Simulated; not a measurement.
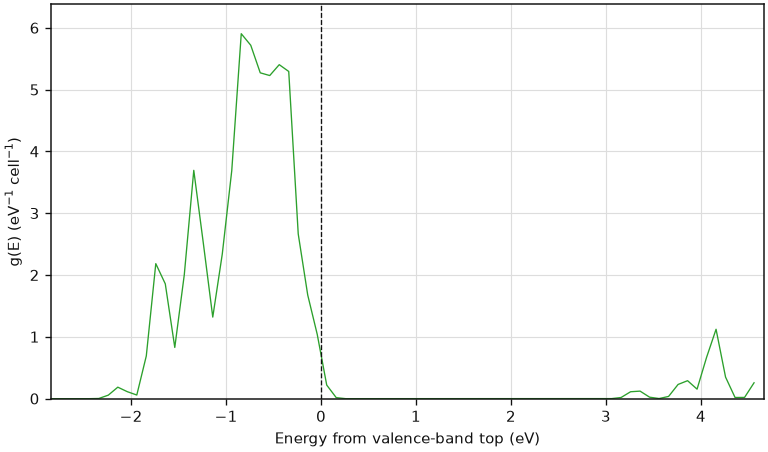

Density of states. Energies are counted from the top of the valence band.

System: SrO, space group Fm-3m (No. 225), 2 atoms in the cell.

```cif
data_structure
_symmetry_space_group_name_H-M 'Fm-3m'
_symmetry_Int_Tables_number 225
_cell_length_a 5.1676
_cell_length_b 5.1676
_cell_length_c 5.1676
_cell_angle_alpha 90.000
_cell_angle_beta 90.000
_cell_angle_gamma 90.000
_cell_volume 137.99
loop_
_atom_site_label
_atom_site_type_symbol
_atom_site_symmetry_multiplicity
_atom_site_Wyckoff_symbol
_atom_site_fract_x
_atom_site_fract_y
_atom_site_fract_z
_atom_site_occupancy
Sr1 Sr 4 b 0.50000 0.00000 0.00000 1
O1 O 4 a 0.00000 0.00000 0.00000 1
```

Method: DFT PBE, scalar-relativistic, plane waves, PAW, no spin polarisation, 6×6×6 k mesh, 420 eV cutoff, Gaussian smearing of 0.1 eV.

> Is there a gap at the Fermi level, and how wide?

There is a gap; over the k points computed it is 3.32 eV.

> How wide is the upper valence band?

The upper group of valence states starts about 2.2 eV under the valence-band top, with a gap beneath it; it holds about 6 electrons a cell.

> Where is the tallest peak of the filled states in the window?

Within the window shown, the tallest peak of the filled states lies 0.8 eV under the valence-band top, at about 5.9 states per eV and cell.

The k mesh is coarse for this system.

Cost: the PBE single point behind this (2 atoms in its input) took 1.9 s of wall time on one thread (processor not recorded). Command: `dft run input.yaml --threads 1 --pin off --max-ram 1331MiB --backend cpu --events-out ev --progress --plain --runs-dir out`. The program was a development build.
